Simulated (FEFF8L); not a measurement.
# EXAFS of MoS₂ at the Mo K edge

MoS₂ (space group P6̄m2, No. 187), with a = 3.184 Å and c = 17.335 Å. The EXAFS of the Mo atoms was computed with FEFF from the structure: scattering paths within 5 Å, amplitude factor 0.9. Left: the oscillations, weighted by k². Right: the size of their Fourier transform over k from 3 to 14.5 1/Å. Ticks at the foot mark the neighbours' distances.

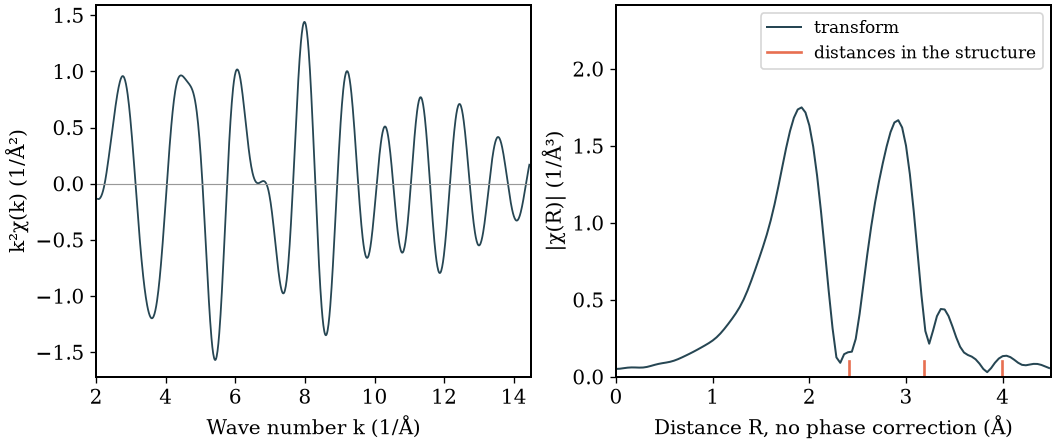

The transform's highest peak stands at 1.91 Å, 0.49 Å short of the nearest shell (six S at 2.41 Å): without a phase correction peaks appear at too small a distance. Farther out follow six Mo at 3.18 Å and six S at 3.99 Å. The damping is that of 10 K in a Debye model with an assumed Debye temperature of 170 K. One Debye temperature serves for all pairs, so stiff bonds are damped too much and soft ones too little. The cell comes from a calculation, not from diffraction.

Measured cost of this study's runs, whether or not they are used above (FEFF8L, MoS2, core hole full), all on 1 thread of Arm Neoverse V1, shared host:

| run | wall time |
| --- | --- |
| EXAFS paths | 11 s |
| EXAFS from stored paths | 0.06 s |

Each time is that of one step. Some steps read the files of earlier runs, which need not all be listed here.
